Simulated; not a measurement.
# Density of states and valence spectrum of AlN

AlN, hexagonal, space group P6₃mc (No. 186); a = 3.113 Å and c = 4.981 Å. An LDA calculation by the program (a plane-wave cutoff of 420 eV and 12 × 12 × 6 k-points); the density of states was taken on 18 × 18 × 10 k-points. Each shell's density of states is weighted with its atomic cross section and broadened (Gaussian of 0.35 eV, Lorentzian of 0.1 eV growing by 0.05 eV per eV of depth).

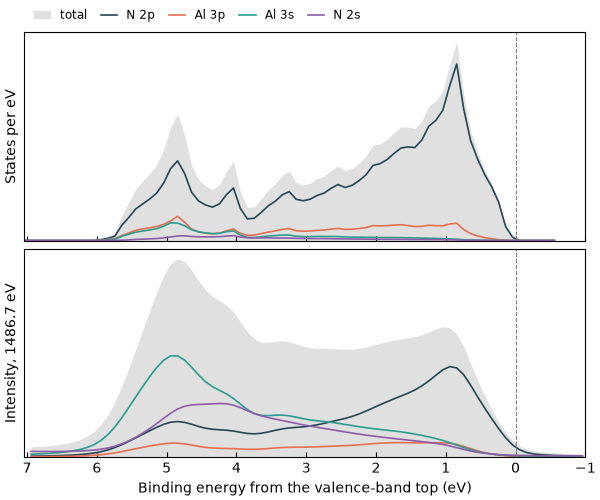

Of the filled states in the plot 77 % are N 2p, but they give 34 % of the intensity that these states yield at 1486.7 eV, since their cross section per electron is small. In the plot the spectrum peaks at 1.0 eV (N 2p, 67 %) and 4.8 eV (Al 3s, 51 %). Another strong line lies outside the plot: N 2s at 12.5 eV.

Measured spectra hold satellites and a background too, and their peaks are shifted by self-energy effects.

Measured cost: 3.6 s on 4 threads of Arm Neoverse V2, shared host (SCF and DOS, LDA, AlN, 4 atoms, k-mesh 12×12×6, cutoff 420 eV, dense mesh 18×18×10).
